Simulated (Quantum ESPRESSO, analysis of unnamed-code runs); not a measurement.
# ΔSCF for NV in C (Fd-3m) (Quantum ESPRESSO), part 2 of 2

Aim: an excitation within one spin channel of NV in C (Fd-3m) at charge −1. Model: a cell of 128 host atoms with 1 site emptied and 1 N put on a site of the host.

Quantum ESPRESSO 7.5; Quantum ESPRESSO plane-wave DFT, PBE, GBRV 1.5 PBE potentials; Delta-SCF excited state of a defect supercell.

So far: Set-up; Relaxation of the ground state.

### 3. Relaxation with one electron moved

Level of this step: Quantum ESPRESSO plane-wave DFT, PBE, GBRV 1.5 PBE potentials; Delta-SCF by typed occupations, relaxation of all atoms (Quantum ESPRESSO).

With occupations typed band by band, the forces are those of the excited state. The program orders bands by energy in each iteration, so the occupations follow the order, not the orbital.

One spin-down electron is taken from band 254 and put into bands 255 to 256, in equal parts; the levels lie 1.91 eV apart.

pw.in

```
&CONTROL
  calculation = 'relax'
  prefix = 'pwscf'
  outdir = './tmp'
  pseudo_dir = './pseudo'
  tprnfor = .true.
  disk_io = 'low'
  nstep = 90
  forc_conv_thr = 0.00047
  etot_conv_thr = 0.0001
/
&SYSTEM
  ibrav = 0
  nat = 127
  ntyp = 2
  ecutwfc = 45
  ecutrho = 360
  nbnd = 264
  occupations = 'from_input'
  nspin = 2
  starting_magnetization(1) = 0.125
  starting_magnetization(2) = 0.1
  tot_charge = -1
  nosym = .true.
/
&ELECTRONS
  conv_thr = 1d-07
  electron_maxstep = 140
  mixing_beta = 0.25
  startingpot = 'file'
  startingwfc = 'file'
/
&IONS
  ion_dynamics = 'bfgs'
/
ATOMIC_SPECIES
C     12.0110 c_pbe_v1.2.uspp.F.UPF
N     14.0070 n_pbe_v1.2.uspp.F.UPF
CELL_PARAMETERS angstrom
   0.0000000000    7.1418918431    7.1418918431
   7.1418918431    0.0000000000    7.1418918431
   7.1418918431    7.1418918431    0.0000000000
ATOMIC_POSITIONS crystal
C      0.0000124998   -0.0001360555   -0.0001932256
C      0.0625745961    0.0623480331    0.0623059619
[... 51 atom lines left out ...]
N      0.2935190382    0.5687142936    0.5685531776
[... 23 atom lines left out ...]
C      0.5690770427    0.2987902905    0.5657813039
[... 5 atom lines left out ...]
C      0.5691017036    0.5659243603    0.2986095920
C      0.5691107689    0.5660023889    0.5657865600
C      0.5011034890    0.5003904001    0.7467420623
[... 5 atom lines left out ...]
C      0.5010849778    0.7469662671    0.5002123418
[... 34 atom lines left out ...]
C      0.8121000365    0.8126549827    0.8126047551
K_POINTS gamma
OCCUPATIONS
1 1 1 1 1 1 1 1 1 1
1 1 1 1 1 1 1 1 1 1
1 1 1 1 1 1 1 1 1 1
1 1 1 1 1 1 1 1 1 1
1 1 1 1 1 1 1 1 1 1
1 1 1 1 1 1 1 1 1 1
1 1 1 1 1 1 1 1 1 1
1 1 1 1 1 1 1 1 1 1
1 1 1 1 1 1 1 1 1 1
1 1 1 1 1 1 1 1 1 1
1 1 1 1 1 1 1 1 1 1
1 1 1 1 1 1 1 1 1 1
1 1 1 1 1 1 1 1 1 1
1 1 1 1 1 1 1 1 1 1
1 1 1 1 1 1 1 1 1 1
1 1 1 1 1 1 1 1 1 1
1 1 1 1 1 1 1 1 1 1
1 1 1 1 1 1 1 1 1 1
1 1 1 1 1 1 1 1 1 1
1 1 1 1 1 1 1 1 1 1
1 1 1 1 1 1 1 1 1 1
1 1 1 1 1 1 1 1 1 1
1 1 1 1 1 1 1 1 1 1
1 1 1 1 1 1 1 1 1 1
1 1 1 1 1 1 1 1 1 1
1 1 1 1 1 1 0 0 0 0
0 0 0 0

1 1 1 1 1 1 1 1 1 1
1 1 1 1 1 1 1 1 1 1
1 1 1 1 1 1 1 1 1 1
1 1 1 1 1 1 1 1 1 1
1 1 1 1 1 1 1 1 1 1
1 1 1 1 1 1 1 1 1 1
1 1 1 1 1 1 1 1 1 1
1 1 1 1 1 1 1 1 1 1
1 1 1 1 1 1 1 1 1 1
1 1 1 1 1 1 1 1 1 1
1 1 1 1 1 1 1 1 1 1
1 1 1 1 1 1 1 1 1 1
1 1 1 1 1 1 1 1 1 1
1 1 1 1 1 1 1 1 1 1
1 1 1 1 1 1 1 1 1 1
1 1 1 1 1 1 1 1 1 1
1 1 1 1 1 1 1 1 1 1
1 1 1 1 1 1 1 1 1 1
1 1 1 1 1 1 1 1 1 1
1 1 1 1 1 1 1 1 1 1
1 1 1 1 1 1 1 1 1 1
1 1 1 1 1 1 1 1 1 1
1 1 1 1 1 1 1 1 1 1
1 1 1 1 1 1 1 1 1 1
1 1 1 1 1 1 1 1 1 1
1 1 1 0 0.5 0.5 0 0 0 0
0 0 0 0
```

The run is started by

```sh
$ OMP_NUM_THREADS=1 mpirun -n 4 pw.x -in pw.in > pw.out
```

The log of the run:

```text
[shortened: banners, details of potentials and solvers, and blank lines are left out]
[banner, memory and clock lines left out]
     gamma-point specific algorithms are used
     one sub-group per band group will be used
     bravais-lattice index     =            0
     lattice parameter (alat)  =      19.0865  a.u.
     unit-cell volume          =    4916.6173 (a.u.)^3
     number of atoms/cell      =          127
     number of atomic types    =            2
     number of electrons       =       510.00
     number of Kohn-Sham states=          264
     kinetic-energy cutoff     =      45.0000  Ry
     charge density cutoff     =     360.0000  Ry
     scf convergence threshold =      1.0E-07
     mixing beta               =       0.2500
     number of iterations used =            8  plain     mixing
     energy convergence thresh.=      1.0E-04
     force convergence thresh. =      4.7E-04
     Exchange-correlation= SLA  PW   PBE  PBE
                           (   1   4   3   4   0   0   0)
     nstep                     =           90
     crystal axes: (cart. coord. in units of alat)
               a(1) = (   0.000000   0.707107   0.707107 )
               a(2) = (   0.707107   0.000000   0.707107 )
               a(3) = (   0.707107   0.707107   0.000000 )
     PseudoPot. # 1 for C  read from file:
     c_pbe_v1.2.uspp.F.UPF
     Pseudo is Ultrasoft + core correction, Zval =  4.0
     PseudoPot. # 2 for N  read from file:
     n_pbe_v1.2.uspp.F.UPF
     Pseudo is Ultrasoft + core correction, Zval =  5.0
     atomic species   valence    mass     pseudopotential
     C                 4.00    12.01100     C ( 1.00)
     N                 5.00    14.00700     N ( 1.00)
     Starting magnetic structure
     atomic species   magnetization
     C               0.125
     N               0.100
     No symmetry found
     site n.     atom                  positions (alat units)
         1        C      tau(   1) = (  -0.0002328  -0.0001278  -0.0000874  )
[...]
number of k points=     1
                       cart. coord. in units 2pi/alat
        k(    1) = (   0.0000000   0.0000000   0.0000000), wk =   1.0000000
     Dense  grid:   283497 G-vectors     FFT dimensions: ( 120, 120, 120)
     Smooth grid:   100201 G-vectors     FFT dimensions: (  81,  81,  81)
     Occupations read from input
      Spin-up
        1.0000   1.0000   1.0000   1.0000   1.0000   1.0000   1.0000   1.0000
[...]
Spin-down
        1.0000   1.0000   1.0000   1.0000   1.0000   1.0000   1.0000   1.0000
[...]
Generating pointlists ...
     new r_m :   0.0601 (alat units)  1.1472 (a.u.) for type    1
     new r_m :   0.0601 (alat units)  1.1472 (a.u.) for type    2
     The initial density is read from file :
     ./tmp/pwscf.save/charge-density
     Self-consistent Calculation
     iteration #  1     ecut=    45.00 Ry     beta= 0.25
     total energy              =   -1464.45904654 Ry
     estimated scf accuracy    <       0.05897137 Ry
     total magnetization       =     2.00 Bohr mag/cell
[...]
iteration #  8     ecut=    45.00 Ry     beta= 0.25
[...]
k = 0.0000 0.0000 0.0000 ( 12551 PWs)   bands (ev):
    -8.3871  -7.3793  -6.6478  -6.6358  -6.6358  -6.5942  -6.5845  -6.5845
[...]
k = 0.0000 0.0000 0.0000 ( 12551 PWs)   bands (ev):
    -8.3638  -7.3035  -6.6430  -6.6269  -6.6269  -6.5845  -6.5724  -6.5723
[...]
highest occupied, lowest unoccupied level (ev):    15.3074   14.5687
!    total energy              =   -1464.48309294 Ry
     estimated scf accuracy    <          8.8E-11 Ry
[...]
total magnetization       =     2.00 Bohr mag/cell
     absolute magnetization    =     2.24 Bohr mag/cell
     convergence has been achieved in   8 iterations
     Forces acting on atoms (cartesian axes, Ry/au):
     atom    1 type  1   force =     0.00006728   -0.00007105   -0.00006196
[...]
Total force =     0.003603     Total SCF correction =     0.000014
[...]
number of scf cycles    =   7
     number of bfgs steps    =   6
     energy             old  =   -1464.4830617331 Ry
     energy             new  =   -1464.4830929445 Ry
     CASE: energy            _new < energy            _old
     new trust radius        =       0.0022331277 bohr
[...]
ATOMIC_POSITIONS (crystal)
C               -0.0000212700       -0.0000953449       -0.0002135114
[...]
Self-consistent Calculation
     iteration #  1     ecut=    45.00 Ry     beta= 0.25
     total energy              =   -1464.48310865 Ry
     estimated scf accuracy    <       0.00000644 Ry
     total magnetization       =     2.00 Bohr mag/cell
[...]
iteration #  7     ecut=    45.00 Ry     beta= 0.25
[...]
k = 0.0000 0.0000 0.0000 ( 12551 PWs)   bands (ev):
    -8.3869  -7.3785  -6.6477  -6.6357  -6.6357  -6.5933  -6.5845  -6.5845
[...]
k = 0.0000 0.0000 0.0000 ( 12551 PWs)   bands (ev):
    -8.3637  -7.3026  -6.6429  -6.6268  -6.6268  -6.5836  -6.5723  -6.5723
[...]
highest occupied, lowest unoccupied level (ev):    15.3073   14.5681
!    total energy              =   -1464.48310845 Ry
     estimated scf accuracy    <          3.9E-10 Ry
[...]
total magnetization       =     2.00 Bohr mag/cell
     absolute magnetization    =     2.24 Bohr mag/cell
     convergence has been achieved in   7 iterations
     Forces acting on atoms (cartesian axes, Ry/au):
     atom    1 type  1   force =     0.00011158   -0.00011280   -0.00011051
[...]
Total force =     0.002057     Total SCF correction =     0.000023
[...]
bfgs converged in   8 scf cycles and   7 bfgs steps
[...]
End of BFGS Geometry Optimization
     Final energy             =   -1464.4831084510 Ry
[...]
ATOMIC_POSITIONS (crystal)
C               -0.0000212700       -0.0000953449       -0.0002135114
```

Relaxation path:

```
step  energy less that of the first step (eV)
   0                                   0.0000
   1                                  -0.0932
   2                                  -0.1275
   3                                  -0.1427
   4                                  -0.1453
   5                                  -0.1470
   6                                  -0.1474
   7                                  -0.1476
```

The atoms that moved most (Å):

| atom | dx | dy | dz | length |
| --- | --- | --- | --- | --- |
| C78 | -0.018 | 0.018 | -0.047 | 0.054 |
| C84 | -0.018 | -0.047 | 0.018 | 0.053 |
| C85 | 0.047 | 0.018 | 0.017 | 0.053 |
| N54 | -0.029 | 0.030 | 0.029 | 0.051 |
| C53 | -0.019 | 0.011 | 0.010 | 0.024 |
| C55 | -0.010 | 0.019 | 0.010 | 0.024 |
| C61 | -0.010 | 0.010 | 0.019 | 0.024 |
| C77 | -0.009 | 0.009 | -0.012 | 0.017 |

From the first step to the last the energy fell by 0.148 eV, and the largest move was 0.05 Å (C78 and 2 other atoms alike).

### 4. Single points along the line

The straight line between the two minima reduces the change of structure to one coordinate; points past both ends test how harmonic the wells are.

R(λ) = R₀ + λ (R₁ − R₀), centre of mass held: λ = 0 is the minimum of the ground state, λ = 1 that of the excited state. One of the runs, excited state at λ = 0:

pw.in, as its differences from that of step 3:

```diff
@@ -1,3 +1,3 @@
 &CONTROL
-  calculation = 'relax'
+  calculation = 'scf'
   prefix = 'pwscf'
@@ -7,5 +7,2 @@
   disk_io = 'low'
-  nstep = 90
-  forc_conv_thr = 0.00047
-  etot_conv_thr = 0.0001
 /
@@ -31,5 +28,2 @@
   startingwfc = 'file'
-/
-&IONS
-  ion_dynamics = 'bfgs'
 /
```

The log of the run:

```text
[shortened: banners, details of potentials and solvers, and blank lines are left out]
[banner, memory and clock lines left out]
     gamma-point specific algorithms are used
     one sub-group per band group will be used
     bravais-lattice index     =            0
     lattice parameter (alat)  =      19.0865  a.u.
     unit-cell volume          =    4916.6173 (a.u.)^3
     number of atoms/cell      =          127
     number of atomic types    =            2
     number of electrons       =       510.00
     number of Kohn-Sham states=          264
     kinetic-energy cutoff     =      45.0000  Ry
     charge density cutoff     =     360.0000  Ry
     scf convergence threshold =      1.0E-07
     mixing beta               =       0.2500
     number of iterations used =            8  plain     mixing
     Exchange-correlation= SLA  PW   PBE  PBE
                           (   1   4   3   4   0   0   0)
     crystal axes: (cart. coord. in units of alat)
[...]
total energy              =   -1464.38514453 Ry
     estimated scf accuracy    <       0.98850018 Ry
     total magnetization       =     2.00 Bohr mag/cell
[...]
iteration # 12     ecut=    45.00 Ry     beta= 0.25
[...]
k = 0.0000 0.0000 0.0000 ( 12551 PWs)   bands (ev):
    -8.4273  -7.5216  -6.6508  -6.6430  -6.6425  -6.5845  -6.5723  -6.5717
[...]
k = 0.0000 0.0000 0.0000 ( 12551 PWs)   bands (ev):
    -8.3966  -7.4399  -6.6458  -6.6345  -6.6341  -6.5754  -6.5617  -6.5611
[...]
highest occupied, lowest unoccupied level (ev):    15.3878   14.3657
!    total energy              =   -1464.47226031 Ry
     estimated scf accuracy    <       0.00000003 Ry
[...]
total magnetization       =     2.00 Bohr mag/cell
     absolute magnetization    =     2.22 Bohr mag/cell
     convergence has been achieved in  12 iterations
     Forces acting on atoms (cartesian axes, Ry/au):
     atom    1 type  1   force =     0.00004471   -0.00007026   -0.00002028
[...]
Total force =     0.114757     Total SCF correction =     0.000594
```

Energies over each state's relaxed minimum (eV):

```csv
λ,Q (amu½ Å),excited state,ground state
-0.4,-0.181,0.2892,0.0207
0,0.000,0.1476,0.0000
0.5,0.227,0.0370,0.0335
1,0.453,0.0000,0.1323
1.4,0.634,0.0233,0.2579
```

### 5. Configuration-coordinate diagram

Each curve is fitted by a parabola E = ½ Ω² Q² through its minimum; S = relaxation energy / ħΩ.

ΔQ = 0.453 amu½ Å, ΔR = 0.129 Å, modal mass 12.3 amu.

```
        state  ħΩ (meV)  relaxation energy (eV)     S  largest miss (meV)
excited state      77.5                   0.148  1.90                 0.3
 ground state      73.3                   0.132  1.81                 0.6
```

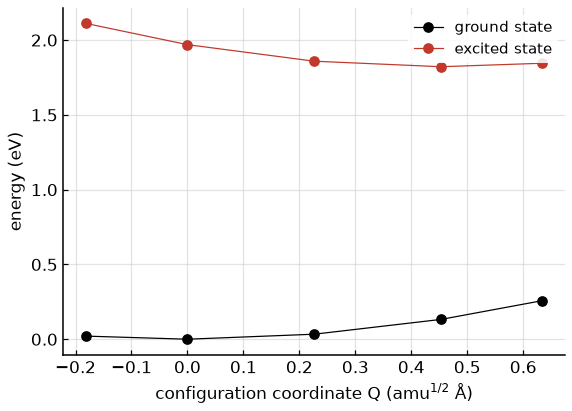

The computed points of both states, on one scale.

### 6. Outcome

| Item | Value |
| --- | --- |
| relaxed excitation energy (PBE) | 1.82 eV |
| vertical energy up | 1.97 eV |
| vertical energy down | 1.69 eV |
| ΔQ | 0.45 amu½ Å |
| Huang–Rhys factor on the line (ground state) | 1.8 |
| zero-phonon line (PBE), computed and measured | 1.822 and 1.945 eV |

What this shows: The relaxed excitation costs 1.82 eV, with vertical energies of 1.97 eV up and 1.69 eV down. From the minimum of the ground state to that of the excited state the largest moves are about 0.05 Å, by 3 C and 1 N atoms, 1.7 Å from the defect's centre. The vertical energy up is 0.06 eV above the difference of the two Kohn–Sham levels. Both levels gather near the centre or stand apart from the bands in the table of levels, so this is read as a transition between defect levels. The occupation is shared over close levels; a relaxation onto one of them, such as a Jahn–Teller distortion, wasn't tried, so ΔQ and S leave it out. Against the measured 1.945 eV (arxiv:1807.08889), the computed zero-phonon line (PBE) is 1.822 eV: 0.123 eV too low (6 %). No dipole was computed. Other multiplets of this configuration, such as singlets, are out of reach. Limits: one start from small random displacements, which can miss a deeper distorted minimum; one cell of 127 atoms at the zone centre, images 10.1 Å apart; that one point can miss the host's band edges, so a level near an edge may be bound by the sampling alone; PBE makes the gap too small and tends to spread out bound carriers.

[Logs are printed without paths, hosts, clocks, repeated set-up lines and the standing remarks that a program may print on its own settings, such as how far it seeks lower states.]

[Hosts, paths, dates, database ids (printed as entryN), source tags and the programs' standing remarks are cut or masked in the printed files.]
